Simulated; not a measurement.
# CuSi₃₂ (charge +1): nudged elastic band (part 1 of 2)

CuSi₃₂ (defect cell, 33 atoms in the cell, total charge +1), computed with DFT PBE, scalar-relativistic, plane waves, PAW, no spin polarisation.

The structure derives from an entry of the Crystallography Open Database.

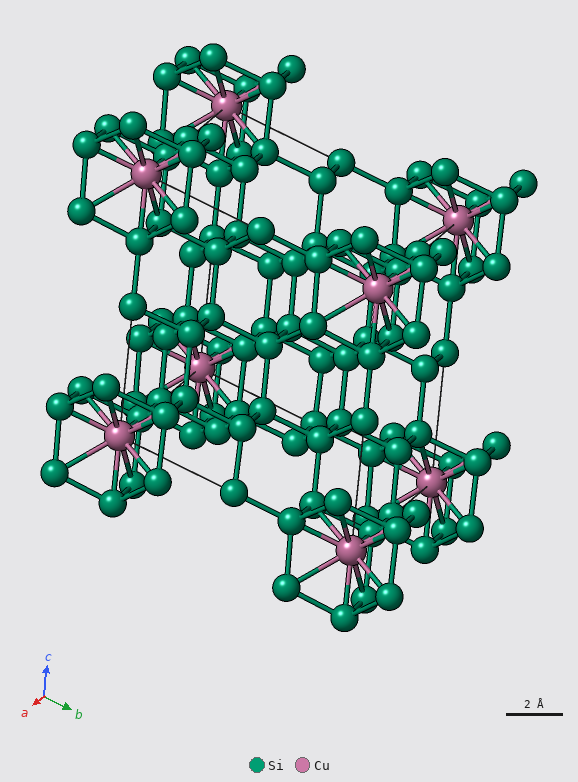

Fig. 1: The starting structure (ball-and-stick view of the cell of the calculation, seen slightly off an axis; bonded neighbours outside the cell are drawn too). Near neighbours in the crystal (not all of them lie inside the picture): Si has 4 Si at 2.35 to 2.36 Å; Si has 1 Cu at 2.43 to 2.76 Å and 4 Si at 2.35 to 2.40 Å; Cu has 10 Si at 2.43 to 2.76 Å.

The input
```yaml
crystal:
  lattice:
    - [-5.4696767048, 5.4696767048, -5.4696767048]
    - [5.4696767048, 5.4696767048, 5.4696767048]
    - [5.4696767048, -5.4696767048, -5.4696767048]
  atoms:
    - { symbol: Si, position: [0.2498282284, 0.7492369121, 0.7492092531] }
    - { symbol: Si, position: [1.25711e-05, 9.9568e-06, 0.7433271913] }
    - { symbol: Si, position: [0.4993623834, 0.7500584323, 0.4993423162] }
    - { symbol: Si, position: [0.7492262605, 0.2498183405, 0.7492028113] }
    - { symbol: Si, position: [0.2506058979, 6.6051e-06, 0.5006479968] }
    - { symbol: Si, position: [0.4993986984, 0.4994015212, 0.7501475893] }
    - { symbol: Si, position: [4.1429e-06, 0.2506056463, 0.5006551607] }
    - { symbol: Si, position: [0.749384095, 0.7493861842, 0.2500099911] }
    - { symbol: Si, position: [0.500580062, 1.62419e-05, 0.2508238108] }
    - { symbol: Si, position: [0.7500628137, 0.4993705452, 0.499347401] }
    - { symbol: Si, position: [-4.1429e-06, 0.7423764811, -6.3089e-05] }
    - { symbol: Si, position: [0.2572376989, 0.2572343201, 0.257178389] }
    - { symbol: Si, position: [1.26808e-05, 0.5005769416, 0.2508317208] }
    - { symbol: Si, position: [0.7424147408, -9.7491e-06, -6.01891e-05] }
    - { symbol: Si, position: [0.5006449809, 0.2507749932, -1.05544e-05] }
    - { symbol: Si, position: [0.2507800004, 0.500638424, -1.00057e-05] }
    - { symbol: Si, position: [0.2499842995, 0.4999933949, 0.7499610989] }
    - { symbol: Si, position: [-4.08728e-05, 0.7485739197, 0.7487862188] }
    - { symbol: Si, position: [0.505755408, 0.5057549524, 0.5058158944] }
    - { symbol: Si, position: [0.7485754731, -4.73287e-05, 0.7487766814] }
    - { symbol: Si, position: [0.2500256009, 0.7500411179, 0.4999966578] }
    - { symbol: Si, position: [0.4999897013, 0.2499861842, 0.7499587695] }
    - { symbol: Si, position: [-2.0399e-05, -2.23176e-05, 0.4946262045] }
    - { symbol: Si, position: [0.7500110469, 0.5000397472, 0.2500036158] }
    - { symbol: Si, position: [0.5000363408, 0.7500127181, 0.2500019497] }
    - { symbol: Si, position: [0.7500378615, 0.2500298287, 0.4999980503] }
    - { symbol: Si, position: [-1.5372e-05, 0.4939226493, 5.10839e-05] }
    - { symbol: Si, position: [0.2511803566, -0.0001076997, 0.251273421] }
    - { symbol: Si, position: [-9.37475e-05, 0.2511855782, 0.2512873311] }
    - { symbol: Si, position: [0.7487248631, 0.7487098445, 4.10115e-05] }
    - { symbol: Si, position: [0.4939559257, -1.41112e-05, 4.99311e-05] }
    - { symbol: Si, position: [0.2513806609, 0.2513757082, 0.0001164365] }
    - { symbol: Cu, position: [-0.0005227548, -0.0005523849, 0.0009954276] }
total_charge: 1
basis:
  ecutwfc: 420
  xc_grid: 2
kpoints:
  mp_grid: { grid: [2, 2, 2], shift: [0.5, 0.5, 0.5] }
hamiltonian:
  xc: pbe
scf:
  occupations: { method: gaussian, width: 0.02 }
output:
  forces: true
neb:
  images: 5
  f_tol: 0.05
  max_iterations: 70
  order_check: false
  final_atoms:
    - { symbol: Si, position: [0.2499588821, 0.7499743991, 0.7500033422] }
    - { symbol: Si, position: [2.23176e-05, 2.0399e-05, 0.7553737955] }
    - { symbol: Si, position: [0.5000066051, 0.7500157005, 0.5000389011] }
    - { symbol: Si, position: [0.7499701713, 0.2499621385, 0.7500019497] }
    - { symbol: Si, position: [0.2514260803, 4.08728e-05, 0.5012137812] }
    - { symbol: Si, position: [0.4942450476, 0.494244592, 0.7441841056] }
    - { symbol: Si, position: [4.73287e-05, 0.2514245269, 0.5012233186] }
    - { symbol: Si, position: [0.7486242918, 0.7486193391, 0.2498835635] }
    - { symbol: Si, position: [0.5060773507, 1.5372e-05, 0.2499489161] }
    - { symbol: Si, position: [0.7500138158, 0.5000102987, 0.5000412305] }
    - { symbol: Si, position: [0.0001076997, 0.7488196434, -0.001273421] }
    - { symbol: Si, position: [0.2512901555, 0.2512751369, 0.2499589885] }
    - { symbol: Si, position: [1.41112e-05, 0.5060440743, 0.2499500689] }
    - { symbol: Si, position: [0.7488144218, 9.37475e-05, -0.0012873311] }
    - { symbol: Si, position: [0.4999602528, 0.2499889531, -3.6158e-06] }
    - { symbol: Si, position: [0.2499872819, 0.4999636592, -1.9497e-06] }
    - { symbol: Si, position: [0.2499415677, 0.5006376166, 0.7506576838] }
    - { symbol: Si, position: [-6.6051e-06, 0.7493941021, 0.7493520032] }
    - { symbol: Si, position: [0.5005984788, 0.5006013016, 0.4998524107] }
    - { symbol: Si, position: [0.7493943537, -4.1429e-06, 0.7493448393] }
    - { symbol: Si, position: [0.2507630879, 0.7501717716, 0.5007907469] }
    - { symbol: Si, position: [0.5006294548, 0.2499371863, 0.750652599] }
    - { symbol: Si, position: [-9.9568e-06, -1.25711e-05, 0.5066728087] }
    - { symbol: Si, position: [0.7492250068, 0.4993550191, 0.2500105544] }
    - { symbol: Si, position: [0.499361576, 0.7492199996, 0.2500100057] }
    - { symbol: Si, position: [0.7501816595, 0.2507737395, 0.5007971887] }
    - { symbol: Si, position: [-1.62419e-05, 0.499419938, -0.0008238108] }
    - { symbol: Si, position: [0.2576235189, 4.1429e-06, 0.250063089] }
    - { symbol: Si, position: [9.7491e-06, 0.2575852592, 0.2500601891] }
    - { symbol: Si, position: [0.7427656799, 0.7427623011, -0.007178389] }
    - { symbol: Si, position: [0.4994230584, -1.26808e-05, -0.0008317208] }
    - { symbol: Si, position: [0.2506138158, 0.250615905, -9.9911e-06] }
    - { symbol: Cu, position: [0.0005523849, 0.0005227548, 0.2490045724] }
```

Run on 4 threads of Intel Xeon (Sapphire Rapids), 32 GiB of memory available, shared host.

Launch command:
```bash
dft run input.yaml --threads 4 --pin off --max-ram 10240MiB --backend cpu --events-out ev --progress --plain --runs-dir out
```

Log
```
Warning: neb: disabling space-group detection — the band's intermediate images generally break the endpoint symmetry, so no spatial operation reduces the k-mesh or symmetrises the density, except that a semilocal band can use its path's symmetry ahead of convergence; time reversal is kept, so that k and −k are solved as one point where they differ and the mesh holds both, and exact exchange and, on two spinor components, a DFT+U term hold to it where the run has them: on two components no moment then forms, and a state that bears one, which a typed moment (crystal.atoms[].spin; refused beside efield: under a hybrid functional) reaches, can lie lower, under hf by electronvolts; crystal.symmetry.detect: false (a key that needs symmetry detection or time reversal refuses this as the deck is read) with time_reversal: false beside it drops time reversal too
Engine: dft, x86_64-unknown-linux-gnu
Pseudopotentials: kind: paw
Pseudopotential: Si, paw, valence charge 4, recommended cutoff 420 eV (normal), Si.paw
Pseudopotential: Cu, paw, valence charge 19, recommended cutoff 420 eV (normal), Cu.paw
Functional definition: PBE
  parameter kappa = 0.804
  parameter beta = 0.06672455060314922
  exchange = pbe_x(kappa = kappa, mu = beta*pi^2/3)
  correlation = pbe_c(beta = beta)
parallel-image band execution: 4 concurrent image workers
NEB image 0
Crystal: 33 atoms, lattice volume = 654.553 Å³
Basis set: ecut = 420 eV, 12839 PW (Γ), exchange–correlation on 128×128×128 points (8 copies of the dense FFT grid, shifted against one another)
Bands: 106, of which v1, the nominal top of the filled ones, is band 73 counted from 1 (72 counted from 0)
Symmetry: 1 space group operations
k-points: 4 of 8 (time reversal used)
Non-local potential: Si, projectors of the file, l = 0: 2, l = 1: 2, l = 2: 2
Non-local potential: Cu, projectors of the file, l = 0: 3, l = 1: 2, l = 2: 3, l = 3: 1
PAW form: soft (Blöchl's): semilocal exchange-correlation on the pseudo side does not see the compensation charge
PAW one-centre angular grid: Si, 110 points (default); XC on 64 Gauss nodes
PAW one-centre angular grid: Cu, 590 points (default); XC on 64 Gauss nodes
Initial density: superposition of atomic densities (neutral atoms scaled as one to the charged cell's electrons: chi_scale 0, normalization atom), corrected by the library's trained network
Initial wavefunctions: pseudopotential atomic-orbital guess
Functional: x = pbe(κ = 0.804, μ = 0.2195149727645171), c = pbe(β = 0.06672455060314922)
SCF iter   1: F=—  HF=-26977.400775 eV  |F-HF|=—  |Δ(HF+E_count)|=         —  Δρ=2.70e-2  dr2=4.95e0  ethr=1.77e-3  ⟨swp⟩=6.0  Hψ=1904  notcnv=0  defer=65
preconditioner: auto → Resta (q_TF=auto, 2.125 Å⁻¹)  ε∞=5.6  [insulator: Δε(μ)=1.137 eV  Ē_g=7.914 eV  σ=0.020 eV  W_gap=1.00  n_scr=86 (ndim 8)  ℏωp=17.0 eV  f_vac=0.000  D(μ)=0.00/eV (n_scr^D=0)  ε∞_Penn≈5.6]
SCF iter   2: F=—  HF=-26977.226283 eV  |F-HF|=—  |Δ(HF+E_count)|=   1.74e-1  Δρ=3.19e-2  dr2=4.15e0  ethr=1.77e-3  ⟨swp⟩=4.0  Hψ=900  notcnv=0  defer=101
SCF iter   3: F=—  HF=-26976.484855 eV  |F-HF|=—  |Δ(HF+E_count)|=   7.41e-1  Δρ=1.78e-3  dr2=9.05e-2  ethr=1.77e-3  ⟨swp⟩=2.0  Hψ=805  notcnv=0  defer=100
SCF iter   4: F=—  HF=-26976.531738 eV  |F-HF|=—  |Δ(HF+E_count)|=   4.69e-2  Δρ=1.13e-2  dr2=6.88e-1  ethr=6.20e-5  ⟨swp⟩=4.2  Hψ=674  notcnv=0  defer=107
SCF iter   5: F=—  HF=-26976.449862 eV  |F-HF|=—  |Δ(HF+E_count)|=   8.19e-2  Δρ=2.00e-3  dr2=1.81e-2  ethr=6.20e-5  ⟨swp⟩=3.0  Hψ=827  notcnv=0  defer=107
SCF iter   6: F=—  HF=-26976.452403 eV  |F-HF|=—  |Δ(HF+E_count)|=   2.54e-3  Δρ=5.56e-4  dr2=1.33e-3  ethr=1.24e-5  ⟨swp⟩=2.0  Hψ=506  notcnv=0  defer=107
SCF iter   7: F=—  HF=-26976.452219 eV  |F-HF|=—  |Δ(HF+E_count)|=   1.84e-4  Δρ=2.21e-4  dr2=2.79e-4  ethr=9.10e-7  ⟨swp⟩=2.0  Hψ=439  notcnv=0  defer=107
SCF iter   8: F=—  HF=-26976.452169 eV  |F-HF|=—  |Δ(HF+E_count)|=   4.98e-5  Δρ=1.99e-5  dr2=3.09e-6  ethr=1.91e-7  ⟨swp⟩=2.0  Hψ=474  notcnv=0  defer=107
SCF iter   9: F=—  HF=-26976.451888 eV  |F-HF|=—  |Δ(HF+E_count)|=   2.81e-4  Δρ=1.53e-6  dr2=2.01e-8  ethr=6.85e-11  ⟨swp⟩=3.0  Hψ=1594  notcnv=0
SCF iter  10: F=-26976.451888 eV  HF=-26976.451888 eV  |F-HF|=8.84e-10  |Δ(HF+E_count)|=   1.91e-8  Δρ=3.59e-7  dr2=1.27e-9  ethr=1.38e-11  ⟨swp⟩=1.2  Hψ=1071  notcnv=0
SCF 1 converged in 10 iterations: F = -26976.451888 eV  dr2 = 1.27e-9
  greatest PAW one-centre occupation: 1.000 electrons in one spin orbital (limit 2), on the Cu atom at site 32 (counted from 0), in its partial waves of l = 0
NSCF: frozen V_eff on 4 k-points
NEB image 6
SCF iter   1: F=—  HF=-26977.400771 eV  |F-HF|=—  |Δ(HF+E_count)|=         —  Δρ=2.70e-2  dr2=4.96e0  ethr=1.77e-3  ⟨swp⟩=6.0  Hψ=1896  notcnv=0  defer=65
SCF iter   2: F=—  HF=-26977.226306 eV  |F-HF|=—  |Δ(HF+E_count)|=   1.74e-1  Δρ=3.19e-2  dr2=4.16e0  ethr=1.77e-3  ⟨swp⟩=4.0  Hψ=900  notcnv=0  defer=101
SCF iter   3: F=—  HF=-26976.484848 eV  |F-HF|=—  |Δ(HF+E_count)|=   7.41e-1  Δρ=1.78e-3  dr2=9.05e-2  ethr=1.77e-3  ⟨swp⟩=2.0  Hψ=805  notcnv=0  defer=100
SCF iter   4: F=—  HF=-26976.531702 eV  |F-HF|=—  |Δ(HF+E_count)|=   4.69e-2  Δρ=1.13e-2  dr2=6.88e-1  ethr=6.20e-5  ⟨swp⟩=4.2  Hψ=674  notcnv=0  defer=107
SCF iter   5: F=—  HF=-26976.449860 eV  |F-HF|=—  |Δ(HF+E_count)|=   8.18e-2  Δρ=2.00e-3  dr2=1.81e-2  ethr=6.20e-5  ⟨swp⟩=3.0  Hψ=827  notcnv=0  defer=107
SCF iter   6: F=—  HF=-26976.452374 eV  |F-HF|=—  |Δ(HF+E_count)|=   2.51e-3  Δρ=5.56e-4  dr2=1.33e-3  ethr=1.24e-5  ⟨swp⟩=2.0  Hψ=506  notcnv=0  defer=107
SCF iter   7: F=—  HF=-26976.452186 eV  |F-HF|=—  |Δ(HF+E_count)|=   1.88e-4  Δρ=2.21e-4  dr2=2.78e-4  ethr=9.11e-7  ⟨swp⟩=2.0  Hψ=439  notcnv=0  defer=107
SCF iter   8: F=—  HF=-26976.452150 eV  |F-HF|=—  |Δ(HF+E_count)|=   3.61e-5  Δρ=1.98e-5  dr2=3.06e-6  ethr=1.91e-7  ⟨swp⟩=2.0  Hψ=474  notcnv=0  defer=107
SCF iter   9: F=—  HF=-26976.451888 eV  |F-HF|=—  |Δ(HF+E_count)|=   2.62e-4  Δρ=1.54e-6  dr2=2.01e-8  ethr=6.85e-11  ⟨swp⟩=3.0  Hψ=1594  notcnv=0
SCF iter  10: F=-26976.451888 eV  HF=-26976.451888 eV  |F-HF|=8.91e-10  |Δ(HF+E_count)|=   1.92e-8  Δρ=3.61e-7  dr2=1.27e-9  ethr=1.38e-11  ⟨swp⟩=1.2  Hψ=1071  notcnv=0
SCF 2 converged in 10 iterations: F = -26976.451888 eV  dr2 = 1.27e-9
[... from here on the iterations of each SCF are left out, up to the last one ...]
NSCF: frozen V_eff on 4 k-points
NEB end point (image 0): max|allowed force component| = 9.263e-3 eV/Å (the criterion of neb.relax_end_points is 1.000e-2)
NEB end point (image 6): max|allowed force component| = 9.263e-3 eV/Å (the criterion of neb.relax_end_points is 1.000e-2)
NEB image 1
preconditioner: auto → Resta (q_TF=auto, 2.125 Å⁻¹)  ε∞=5.6  [insulator: Δε(μ)=1.131 eV  Ē_g=7.935 eV  σ=0.020 eV  W_gap=1.00  n_scr=86 (ndim 8)  ℏωp=17.0 eV  f_vac=0.000  D(μ)=0.00/eV (n_scr^D=0)  ε∞_Penn≈5.6]
SCF 3 converged in 10 iterations: F = -26976.350519 eV  dr2 = 9.65e-10
NEB image 2
preconditioner: auto → Resta (q_TF=auto, 2.125 Å⁻¹)  ε∞=5.6  [insulator: Δε(μ)=1.125 eV  Ē_g=7.966 eV  σ=0.020 eV  W_gap=1.00  n_scr=86 (ndim 8)  ℏωp=17.0 eV  f_vac=0.000  D(μ)=0.00/eV (n_scr^D=0)  ε∞_Penn≈5.6]
SCF 4 converged in 10 iterations: F = -26976.211504 eV  dr2 = 3.50e-8
NEB image 3
preconditioner: auto → Resta (q_TF=auto, 2.125 Å⁻¹)  ε∞=5.6  [insulator: Δε(μ)=1.127 eV  Ē_g=7.979 eV  σ=0.020 eV  W_gap=1.00  n_scr=86 (ndim 8)  ℏωp=17.0 eV  f_vac=0.000  D(μ)=0.00/eV (n_scr^D=0)  ε∞_Penn≈5.6]
SCF 5 converged in 10 iterations: F = -26976.139181 eV  dr2 = 3.60e-8
NEB image 4
SCF 6 converged in 10 iterations: F = -26976.211504 eV  dr2 = 3.49e-8
NEB image 5
preconditioner: auto → Resta (q_TF=auto, 2.125 Å⁻¹)  ε∞=5.6  [insulator: Δε(μ)=1.131 eV  Ē_g=7.934 eV  σ=0.020 eV  W_gap=1.00  n_scr=86 (ndim 8)  ℏωp=17.0 eV  f_vac=0.000  D(μ)=0.00/eV (n_scr^D=0)  ε∞_Penn≈5.6]
SCF 7 converged in 10 iterations: F = -26976.350519 eV  dr2 = 9.61e-10
NEB iter   1: max|band force component| = 1.043e0 eV/Å  barrier→ = 0.3127 eV  barrier← = 0.3127 eV  Δτ_max = 0.0389 Å  (70 SCF iters)
NEB image 1
Initial density: handed on by an earlier stage of this run
Initial wavefunctions: those handed on with the density
preconditioner: auto → Resta (q_TF=auto, 2.125 Å⁻¹)  ε∞=5.8  [insulator: Δε(μ)=1.143 eV  Ē_g=7.756 eV  σ=0.020 eV  W_gap=1.00  n_scr=86 (ndim 8)  ℏωp=17.0 eV  f_vac=0.000  D(μ)=0.00/eV (n_scr^D=0)  ε∞_Penn≈5.8]
SCF 8 converged in 8 iterations: F = -26976.395445 eV  dr2 = 4.17e-9
NEB image 2
preconditioner: auto → Resta (q_TF=auto, 2.125 Å⁻¹)  ε∞=5.8  [insulator: Δε(μ)=1.121 eV  Ē_g=7.780 eV  σ=0.020 eV  W_gap=1.00  n_scr=86 (ndim 8)  ℏωp=17.0 eV  f_vac=0.000  D(μ)=0.00/eV (n_scr^D=0)  ε∞_Penn≈5.8]
SCF 9 converged in 8 iterations: F = -26976.332033 eV  dr2 = 8.07e-9
NEB image 3
preconditioner: auto → Resta (q_TF=auto, 2.125 Å⁻¹)  ε∞=5.8  [insulator: Δε(μ)=1.106 eV  Ē_g=7.790 eV  σ=0.020 eV  W_gap=1.00  n_scr=86 (ndim 8)  ℏωp=17.0 eV  f_vac=0.000  D(μ)=0.00/eV (n_scr^D=0)  ε∞_Penn≈5.8]
SCF 10 converged in 8 iterations: F = -26976.302993 eV  dr2 = 1.09e-8
NEB image 4
SCF 11 converged in 8 iterations: F = -26976.332033 eV  dr2 = 8.09e-9
NEB image 5
SCF 12 converged in 8 iterations: F = -26976.395445 eV  dr2 = 4.08e-9
NEB iter   2: max|band force component| = 4.012e-1 eV/Å  barrier→ = 0.1489 eV  barrier← = 0.1489 eV  CI = image 3  Δτ_max = 0.0252 Å  (40 SCF iters)
NEB image 1
preconditioner: auto → Resta (q_TF=auto, 2.125 Å⁻¹)  ε∞=5.8  [insulator: Δε(μ)=1.139 eV  Ē_g=7.751 eV  σ=0.020 eV  W_gap=1.00  n_scr=86 (ndim 8)  ℏωp=17.0 eV  f_vac=0.000  D(μ)=0.00/eV (n_scr^D=0)  ε∞_Penn≈5.8]
SCF 13 converged in 6 iterations: F = -26976.403963 eV  dr2 = 8.41e-9
NEB image 2
preconditioner: auto → Resta (q_TF=auto, 2.125 Å⁻¹)  ε∞=5.8  [insulator: Δε(μ)=1.107 eV  Ē_g=7.769 eV  σ=0.020 eV  W_gap=1.00  n_scr=86 (ndim 8)  ℏωp=17.0 eV  f_vac=0.000  D(μ)=0.00/eV (n_scr^D=0)  ε∞_Penn≈5.8]
SCF 14 converged in 7 iterations: F = -26976.353198 eV  dr2 = 9.26e-8
NEB image 3
preconditioner: auto → Resta (q_TF=auto, 2.125 Å⁻¹)  ε∞=5.8  [insulator: Δε(μ)=1.089 eV  Ē_g=7.777 eV  σ=0.020 eV  W_gap=1.00  n_scr=86 (ndim 8)  ℏωp=17.0 eV  f_vac=0.000  D(μ)=0.00/eV (n_scr^D=0)  ε∞_Penn≈5.8]
SCF 15 converged in 8 iterations: F = -26976.332353 eV  dr2 = 3.02e-9
NEB image 4
SCF 16 converged in 7 iterations: F = -26976.353198 eV  dr2 = 9.28e-8
NEB image 5
iter 1 solved again at ethr=2.51e-6 eV; its pass at ethr=3.10e-3 eV (dr2=3.67e-3 eV) is discarded
SCF iter   1: F=—  HF=-26976.405098 eV  |F-HF|=—  |Δ(HF+E_count)|=         —  Δρ=7.48e-4  dr2=4.35e-3  ethr=2.51e-6  ⟨swp⟩=5.8  Hψ=1830  notcnv=0
SCF iter   2: F=—  HF=-26976.404381 eV  |F-HF|=—  |Δ(HF+E_count)|=   7.17e-4  Δρ=3.82e-4  dr2=9.49e-4  ethr=2.51e-6  ⟨swp⟩=3.0  Hψ=666  notcnv=0
SCF iter   3: F=—  HF=-26976.404309 eV  |F-HF|=—  |Δ(HF+E_count)|=   7.18e-5  Δρ=2.52e-4  dr2=2.47e-4  ethr=6.50e-7  ⟨swp⟩=2.0  Hψ=716  notcnv=0
SCF iter   4: F=—  HF=-26976.404257 eV  |F-HF|=—  |Δ(HF+E_count)|=   5.16e-5  Δρ=4.26e-5  dr2=1.02e-5  ethr=1.69e-7  ⟨swp⟩=2.0  Hψ=716  notcnv=0
SCF iter   5: F=—  HF=-26976.403962 eV  |F-HF|=—  |Δ(HF+E_count)|=   2.95e-4  Δρ=6.73e-6  dr2=2.92e-7  ethr=6.99e-9  ⟨swp⟩=2.8  Hψ=688  notcnv=0
SCF iter   6: F=-26976.403963 eV  HF=-26976.403963 eV  |F-HF|=7.42e-9  |Δ(HF+E_count)|=   7.78e-8  Δρ=9.91e-7  dr2=8.41e-9  ethr=6.85e-11  ⟨swp⟩=4.8  Hψ=1296  notcnv=0
SCF 17 converged in 6 iterations: F = -26976.403963 eV  dr2 = 8.41e-9
NEB image 1
NSCF: frozen V_eff on 4 k-points
NEB image 2
NSCF: frozen V_eff on 4 k-points
NEB image 4
NSCF: frozen V_eff on 4 k-points
NEB image 5
NSCF: frozen V_eff on 4 k-points
NEB image 3
NSCF: frozen V_eff on 4 k-points
the search or the solves at the SCF's close seem to have found levels that the self-consistency loop had missed (the run counts 1). By its estimate they hold under 1e-12 electrons; where the run keeps them, the occupations were computed again with them
NEB iter   3: max|band force component| = 3.438e-2 eV/Å  barrier→ = 0.1195 eV  barrier← = 0.1195 eV  CI = image 3  Δτ_max = 0.0000 Å  (34 SCF iters)
```

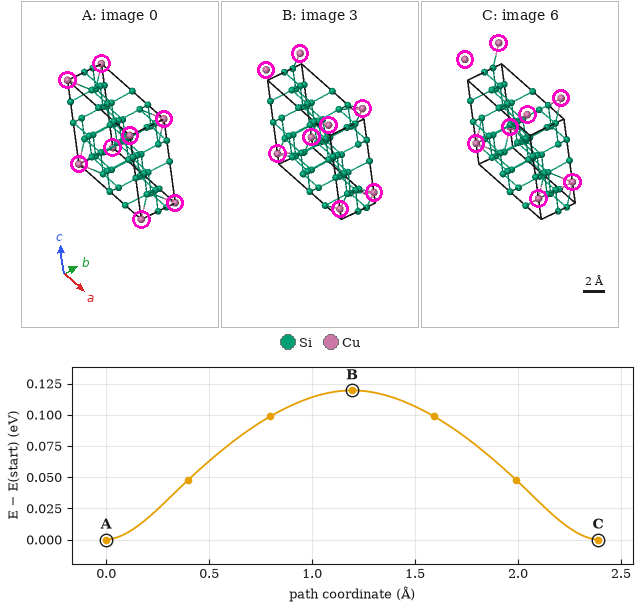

Fig. 2: Images of the last band (counted from 0; ball-and-stick, simulation cell, seen slightly off an axis), with the moving atom and its periodic copies ringed, above the energy along the path; the line is a cubic interpolation that uses the forces. The highest image is number 3, 0.120 eV above the start and 0.120 eV above the end (the climbing image); start and end have the same energy. The path is 2.39 Å long, and Cu33 moves most (2.34 Å). The band converged in 3 iterations.

```
SCF converged after 8 iterations
Free energy (F): -26976.332353 eV
Harris-Foulkes:  -26976.332353 eV  (|F-HF|=6.37e-10)
Internal energy: -26976.332353 eV  (E = F + TS)
E sigma→0 (E₀):  -26976.332353 eV
Fermi energy:    6.357867 eV
--- Per-component energies (eV) ---
  E_band       = -408.270344
  E_kinetic    = 1578.845541
  E_local      = -8748.282878  (includes V_loc(G=0)·N_el)
  E_nonlocal   = 1216.945857
  E_hartree    = 3837.768238
  E_xc         = -1845.336453
  E_vxc        = -1598.201822  (∫ρ·V_xc dr)
  E_paw        = -18072.541519  (= ΣΔE_a)
  E_vpaw       = -533.118419  (= ΣTr[D̂ρ^β])
  E_aug_tail   = 0.000532  (compensation charges beyond the density's cutoff)
  E_ewald      = -4943.731671
  E_smearing   = -0.000000  (= −TS)
  E_closure    = 0.000000  (closes the sum)
  E_deformation_potential = 12.711643  (in the stress; not in F)
  Σ components = -26976.332353   (vs F -26976.332353, Δ=0.00e0)
```

The PBE path search behind this (33 atoms in its input) took 2.8 min of wall time on 4 threads of Intel Xeon Platinum 8488C (Sapphire Rapids). The machine was shared with other jobs. The program was a development build.
